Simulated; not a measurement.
**Run report: Sr$_{2}$CuP$_{2}$O$_{8}$, geometry relaxation (part 1 of 3)**

The run: geometry relaxation of Sr$_{2}$CuP$_{2}$O$_{8}$ (C2/m, 13 atoms in the cell). Method and program: DFT r2SCAN, scalar-relativistic, plane waves, PAW, spin-polarised.

The structure derives from a Materials Project entry. Figures and captions count atoms from 1; the log counts them from 0 in places.

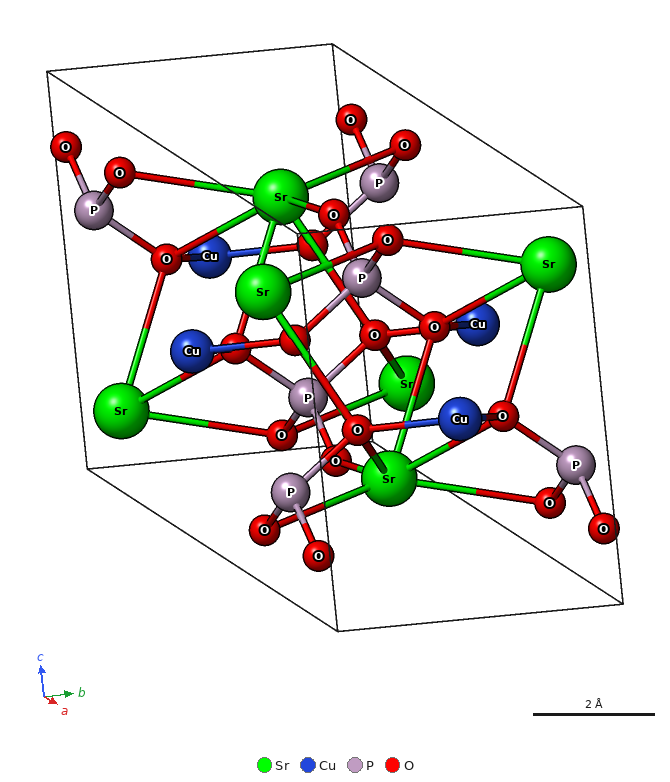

*The starting structure (ball-and-stick view of the cell 2 times as large as that of the calculation, set on its symmetry axes, seen slightly off an axis).*

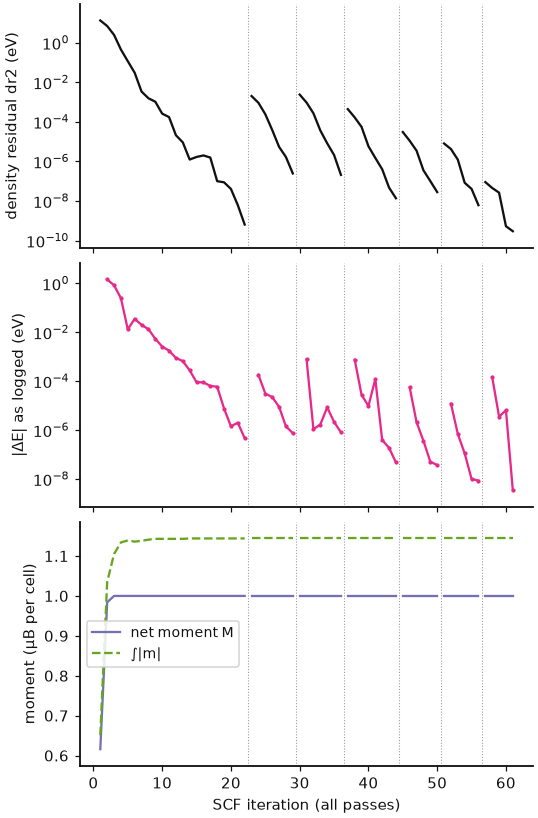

*Convergence of the self-consistent field: density residual dr2, size of the energy change and magnetic moment against the SCF iteration. The dotted lines part the SCF passes of the relaxation: geometry steps, rejected trials and re-solves on a re-selected basis.*

The 7 passes take 5 to 22 iterations each, 61 in all. The net moment goes from 0.6 to 1.0 μB per cell.

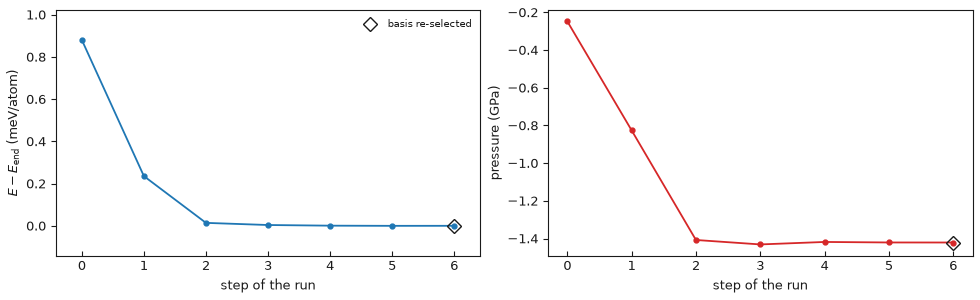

*Progress of the relaxation, step by step (the first geometry is step 0 here and step 1 in the log).*

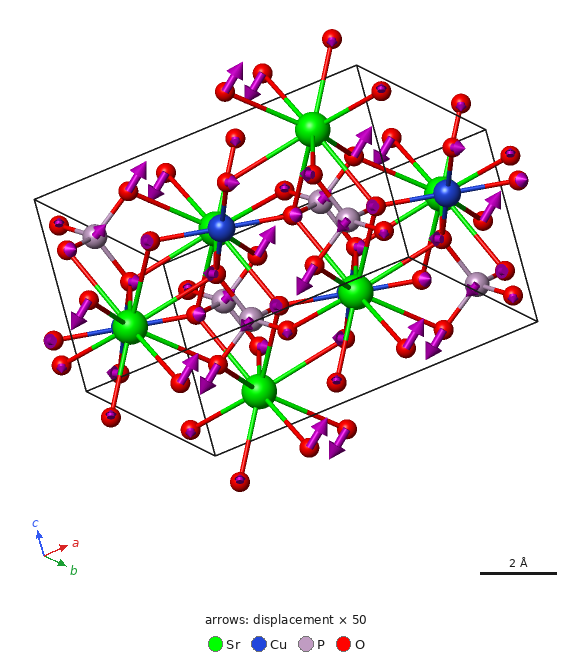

*The starting structure with the displacements (without the part carried along by the change of the cell) as pink arrows, magnified 50 times (ball-and-stick view of the cell 2 times as large as that of the calculation, set on its symmetry axes, with bonded neighbours outside it, seen at an oblique angle).*

After 5 geometry steps the energy has fallen by 0.9 meV per atom. Largest force component: 0.34 eV/Å at the start, 0.0026 eV/Å at the end. Pressure: −0.25 GPa at the start and −1.42 GPa at the end. The largest moves relative to the cell, 0.019 Å, are those of O10 and O13. By element the largest moves are O 0.019 Å, P 0.009 Å, Sr 0.003 Å. Cu stays in place. The drawn cell changes at constant volume: a 11.610 → 11.609 Å (0.0 %), b 5.091 → 5.103 Å (+0.2 %), c 6.655 → 6.644 Å (−0.2 %). Among the contacts that change: Sr1–O6 2.788 → 2.779 Å, Sr1–O7 2.707 → 2.699 Å, Sr1–O11 2.561 → 2.553 Å, P4–O10 1.528 → 1.535 Å. The space group stays C2/m (No. 12). A last SCF at the same geometry on a re-selected plane-wave basis shifts the energy by +0.0 meV per atom. (Atoms are counted from 1 in the order of the input.)

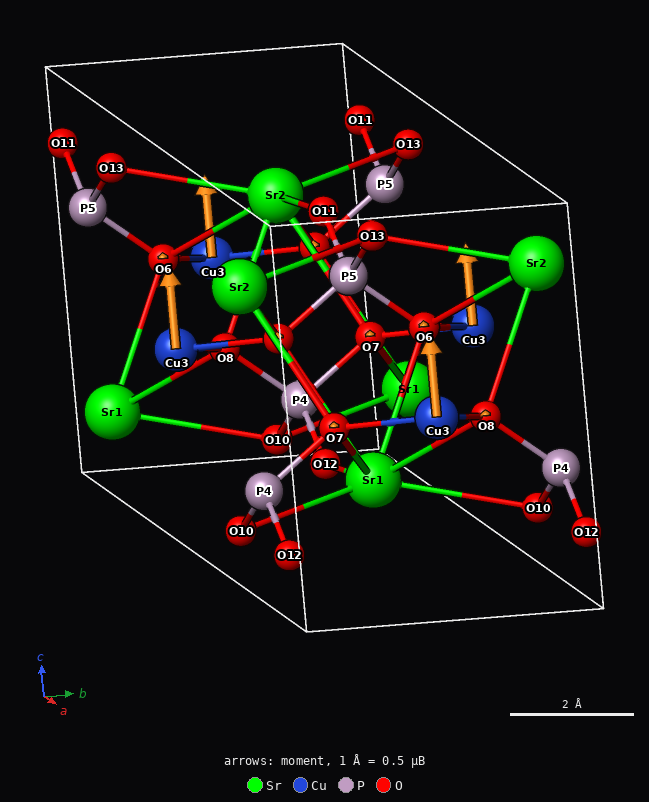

*Magnetic moments of the sites as orange arrows (ball-and-stick view of the cell 2 times as large as that of the calculation, set on its symmetry axes, seen slightly off an axis; atoms are numbered from 1 in the order of the input); small moments hardly show. The run is collinear, so the axis drawn is arbitrary.*

Site moments: Cu3 (0.69 μB); O6, O7, O8, O9 (0.06 μB). They are counted near the atoms and needn't add up to the moment of the cell.

The input and output of the run follow.

**Input**
```yaml
crystal:
  lattice:
    - [5.8050166481, -2.545453269, 0.0020484986]
    - [5.8050166481, 2.545453269, 0.0020484986]
    - [-1.8742462703, 0.0, 6.3859419679]
  atoms:
    - { symbol: Sr, position: [0.1711526126, 0.1711526126, 0.215811624] }
    - { symbol: Sr, position: [0.8288473874, 0.8288473874, 0.784188376] }
    - { symbol: Cu, position: [0.5, 0.5, 0.5], spin: 0.76 }
    - { symbol: P, position: [0.8591461271, 0.8591461271, 0.2921642042] }
    - { symbol: P, position: [0.1408538729, 0.1408538729, 0.7078357958] }
    - { symbol: O, position: [0.8842032394, 0.3733450586, 0.5630447583] }
    - { symbol: O, position: [0.6266549414, 0.1157967606, 0.4369552417] }
    - { symbol: O, position: [0.1157967606, 0.6266549414, 0.4369552417] }
    - { symbol: O, position: [0.3733450586, 0.8842032394, 0.5630447583] }
    - { symbol: O, position: [0.7316729063, 0.7316729063, 0.1449225348] }
    - { symbol: O, position: [0.0490807313, 0.0490807313, 0.8299027658] }
    - { symbol: O, position: [0.9509192687, 0.9509192687, 0.1700972342] }
    - { symbol: O, position: [0.2683270937, 0.2683270937, 0.8550774652] }
basis:
  ecutwfc: 500
  ecutrho_ratio: 4
kpoints:
  mp_grid: { grid: [6, 6, 4] }
hamiltonian:
  xc: r2scan
scf:
  occupations: { method: gaussian, width: 0.05 }
output:
  forces: true
  stress: true
  eigenvalues: true
  populations: true
magnetization:
  spin_polarized: true
relax:
  f_tol: 0.01
  max_steps: 40
  cell: { stress_tol: 0.1, fix: [volume] }
```

Command:
```bash
dft run input.yaml --threads 8 --pin off --max-ram 22528MiB --backend cpu --events-out ev --progress --plain --runs-dir out
```

**Log**
```
Engine: dft, x86_64-unknown-linux-gnu
Pseudopotentials: kind: paw
Pseudopotential: Sr, paw, valence charge 10, recommended cutoff 500 eV (meta_gga), Sr.paw
Pseudopotential: Cu, paw, valence charge 19, recommended cutoff 500 eV (meta_gga), Cu.paw
Pseudopotential: P, paw, valence charge 5, recommended cutoff 500 eV (meta_gga), P.paw
Pseudopotential: O, paw, valence charge 6, recommended cutoff 500 eV (meta_gga), O.paw
Functional definition: r2SCAN
  parameter k0 = 0.174
  parameter k1 = 0.065
  parameter a1 = 4.9479
  exchange = r2scan_x(k0 = k0, k1 = k1, a1 = a1)
  correlation = r2scan_c
Crystal: 13 atoms, lattice volume = 188.742 Å³
Basis set: ecut = 500 eV, 4795 PW (Γ), exchange–correlation on 192×192×200 points (64 copies of the dense FFT grid, shifted against one another)
Bands: 62, of which v1, the nominal top of the filled ones, is band 49 counted from 1 (48 counted from 0)
Symmetry: 4 space group operations
Space group: C2/m (ITA 12), of the structure as read, at distance tolerance 5.7e-5 Å
Magnetic group: BNS 12.58 (UNI 65), of the structure as read, at distance tolerance 5.7e-5 Å
k-points: 47 of 144
Non-local potential: Sr, projectors of the file, l = 0: 3, l = 1: 2, l = 2: 2
Non-local potential: Cu, projectors of the file, l = 0: 3, l = 1: 2, l = 2: 3, l = 3: 1
Non-local potential: P, projectors of the file, l = 0: 2, l = 1: 2, l = 2: 2
Non-local potential: O, projectors of the file, l = 0: 2, l = 1: 2, l = 2: 1
PAW form: soft (Blöchl's): semilocal exchange-correlation on the pseudo side does not see the compensation charge
PAW frozen core: Sr, regenerated for the run's functional (the file was generated under x = pbe(κ = 0.804, μ = 0.2195149727645171), c = pbe(β = 0.06672455060314922))
PAW frozen core: Cu, regenerated for the run's functional (the file was generated under x = pbe(κ = 0.804, μ = 0.2195149727645171), c = pbe(β = 0.06672455060314922))
PAW frozen core: P, regenerated for the run's functional (the file was generated under x = pbe(κ = 0.804, μ = 0.2195149727645171), c = pbe(β = 0.06672455060314922))
PAW frozen core: O, regenerated for the run's functional (the file was generated under x = pbe(κ = 0.804, μ = 0.2195149727645171), c = pbe(β = 0.06672455060314922))
PAW one-centre angular grid: Sr, 302 points (default); XC on 160 Gauss nodes
PAW one-centre angular grid: Cu, 590 points (default); XC on 160 Gauss nodes
PAW one-centre angular grid: P, 302 points (default); XC on 160 Gauss nodes
PAW one-centre angular grid: O, 302 points (default); XC on 160 Gauss nodes
Initial density: superposition of atomic densities (chi_scale 0.1, normalization cell, long waves kept (reshape's long-wave potential 0.03 eV rms))
Starting moments: Σ|m| = 0.76 μB on 1 of 13 sites
Initial wavefunctions: pseudopotential atomic-orbital guess
Functional: x = r2scan, c = r2scan; τ floored in thin density (d = 2e-4 eV/Å³)
```

The r2SCAN fixed-volume relaxation behind this (13 atoms in its input) took 3.3 min of wall time on 8 threads of Intel Xeon at 2.1 GHz (Emerald Rapids), with a peak memory of 2.2 GiB. The host was shared, so the time is rough. The program was a development build.
